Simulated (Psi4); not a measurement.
# HBS (hydrogen boron sulfide): PBE/def2-TZVPPD

Aim: the energy change on altering one bond length of HBS (hydrogen boron sulfide) at PBE/def2-TZVPPD, from 2 runs. 

The results are computed with Psi4 1.11.

2 further runs of the same task are left out: 2 set aside as unsound or not needed.

**Measured values to compare with.**

NIST CCCBDB quotes, for the gas: dipole moment 1.3 D.

How close the calculation comes is told below.

## Step 1: The structure to begin with

HBS: 3 atoms, total charge 0, spin state singlet. SMILES: `B=S`. Geometry: relaxed at PBE0-D4/def2-TZVP.

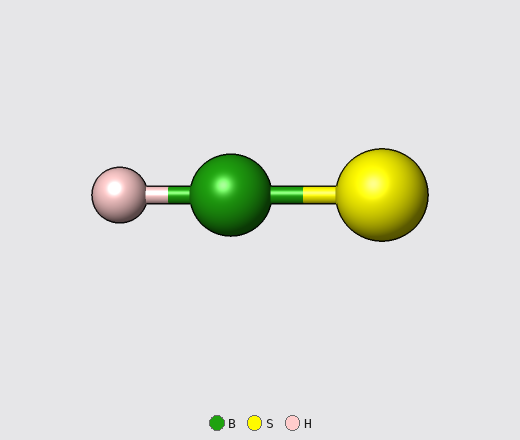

Viewed from a chosen angle; boron green, sulfur yellow, hydrogen pink.

## Step 2: A single-point energy at PBE/def2-TZVPPD

The input, bhs.in:

```
memory 2.2 GB

molecule system {
  0 1
  B     -0.038660    -0.014560     0.134750
  S      0.399170     0.147640    -1.393290
  H     -0.360510    -0.133080     1.258530
  symmetry c1
  no_reorient
  no_com
}

set basis def2-TZVPPD
set puream true
set e_convergence 1e-09
set d_convergence 1e-08
set scf_type pk
set dft_radial_points 99
set dft_spherical_points 590

e_tot = energy("pbe")
```

Launch:

```console
$ psi4 -i bhs.in -o bhs.out -n 1
```

bhs.out:

```text
[...]
  Running in c1 symmetry.
[...]
  Nuclear repulsion =   31.801084826958359
[...]
  Multiplicity = 1
[...]
  Nalpha       = 11
  Nbeta        = 11
[...]
    Number of basis functions: 105
[...]
   @RKS iter   1:  -423.26872094042210   -1.93226e-01   5.88099e-03 DIIS/ADIIS
[...]
   @RKS iter  10:  -423.45573718658545   -1.25624e-11   5.11517e-09 DIIS
[...]
    Orbital Energies [Eh]
    ---------------------
    Doubly Occupied:
       1A    -88.045916     2A     -7.674974     3A     -6.560161
       4A     -5.692099     5A     -5.692099     6A     -5.691907
       7A     -0.666632     8A     -0.433861     9A     -0.343758
      10A     -0.272893    11A     -0.272893
[...]
  @RKS Final Energy:  -423.45573718658545
   => Energetics <=
    Nuclear Repulsion Energy =             31.8010848269583590
    One-Electron Energy =                -646.6437948543032235
    Two-Electron Energy =                 221.2500917905431947
    DFT Exchange-Correlation Energy =     -29.8631189497837717
    Empirical Dispersion Energy =           0.0000000000000000
    VV10 Nonlocal Energy =                  0.0000000000000000
    Total Energy =                       -423.4557371865854520
[...]
 Multipole Moments:
 ------------------------------------------------------------------------------------
     Multipole            Electronic (a.u.)      Nuclear  (a.u.)        Total (a.u.)
 ------------------------------------------------------------------------------------
 L = 1.  Multiply by 2.5417464519 to convert [e a0] to [Debye]
 Dipole X            :        -11.1552421           11.0226024           -0.1326397
 Dipole Y            :         -4.1240337            4.0749298           -0.0491039
 Dipole Z            :         38.9384455          -38.4755042            0.4629413
 Magnitude           :                                                    0.4840652
[...]
```

Run time: 9.6 s. Hardware: 1 thread of AMD EPYC 7R43 (Zen 3), shared host; peak memory 0.9 GiB.

## Step 3: The distorted shape: energy and forces at PBE/def2-TZVPPD

The input, job.in:

```
memory 2.2 GB

molecule {
  0 1
  B      0.009618     0.003218    -0.033820
  S      0.447448     0.165418    -1.561860
  H     -0.360510    -0.133080     1.258530
  symmetry c1
  no_reorient
  no_com
}

set {
  puream               true
  e_convergence        1e-09
  d_convergence        1e-08
  scf_type             pk
  dft_radial_points    99
  dft_spherical_points 590
}

e, wfn = gradient("pbe/def2-TZVPPD", return_wfn=True)
oeprop(wfn, "LOWDIN_CHARGES", "QUADRUPOLE", "WIBERG_LOWDIN_INDICES", title="PBE")
print_variables()
```

Launch:

```console
$ psi4 job.in job.out -n 1
```

job.out:

```text
[...]
  Running in c1 symmetry.
[...]
  Nuclear repulsion =   31.324854810120016
[...]
  Multiplicity = 1
[...]
  Nalpha       = 11
  Nbeta        = 11
[...]
    Number of basis functions: 105
[...]
   @RKS iter   1:  -423.27370778004399   -2.10427e-01   5.73510e-03 ADIIS/DIIS
[...]
   @RKS iter  10:  -423.44525329059104   -2.06342e-11   7.24068e-09 DIIS
[...]
    Orbital Energies [Eh]
    ---------------------
    Doubly Occupied:
       1A    -88.047926     2A     -7.676961     3A     -6.575162
       4A     -5.694047     5A     -5.694017     6A     -5.694017
       7A     -0.668876     8A     -0.412281     9A     -0.339567
      10A     -0.274396    11A     -0.274396
[...]
  @RKS Final Energy:  -423.44525329059104
   => Energetics <=
    Nuclear Repulsion Energy =             31.3248548101200157
    One-Electron Energy =                -645.6932565192995526
    Two-Electron Energy =                 220.7409215274566350
    DFT Exchange-Correlation Energy =     -29.8177731088680709
    Empirical Dispersion Energy =           0.0000000000000000
    VV10 Nonlocal Energy =                  0.0000000000000000
    Total Energy =                       -423.4452532905910402
[...]
  -Total Gradient:
     Atom            X                  Y                   Z
    ------   -----------------  -----------------  -----------------
       1        0.018580697638     0.006819117220    -0.064893610661
       2       -0.003060677675    -0.001120174597     0.010691734808
       3       -0.015520549201    -0.005699155075     0.054203711110
[...]
 Multipole Moments:
 ------------------------------------------------------------------------------------
     Multipole            Electronic (a.u.)      Nuclear  (a.u.)        Total (a.u.)
 ------------------------------------------------------------------------------------
 L = 1.  Multiply by 2.5417464519 to convert [e a0] to [Debye]
 Dipole X            :        -13.0633902           12.9384786           -0.1249116
 Dipole Y            :         -4.8266677            4.7804364           -0.0462313
 Dipole Z            :         45.6010549          -45.1650780            0.4359769
 Magnitude           :                                                    0.4558685
 L = 2.  Multiply by 1.3450342976 to convert [e a0^2] to [Debye ang]
 Quadrupole XX       :        -26.6959171           11.9051638          -14.7907533
 Quadrupole XY       :         -4.3853197            4.4009327            0.0156130
[...]
```

It took 14 s on 1 thread of AMD EPYC 7R43 (Zen 3), shared host; peak memory 0.9 GiB.

## Step 4: Summary of results

At PBE/def2-TZVPPD:

| quantity | value |
| --- | --- |
| first shape: total energy | -423.45574 Eh |
| first shape: dipole moment | 1.23 D |
| first shape: HOMO energy | -7.43 eV |
| first shape: LUMO energy | -2.17 eV |
| first shape: HOMO–LUMO gap | 5.26 eV |
| distorted shape: total energy | -423.44525 Eh |
| distorted shape: dipole moment | 1.16 D |
| distorted shape: HOMO energy | -7.47 eV |
| distorted shape: LUMO energy | -2.18 eV |
| distorted shape: HOMO–LUMO gap | 5.28 eV |
| distorted shape: largest force on an atom | 3.489 eV/Å |
| energy change with the B1–H3 bond stretched from 1.175 to 1.351 Å | 0.285 eV |

With the B1–H3 bond stretched from 1.175 to 1.351 Å the energy rises by 0.29 eV (6.6 kcal/mol). The first shape isn't relaxed at this level, so the change isn't measured from a minimum. Experiment gives 1.30 D for the dipole moment (NIST CCCBDB), so the computed value is 0.07 D (5 %) too low.
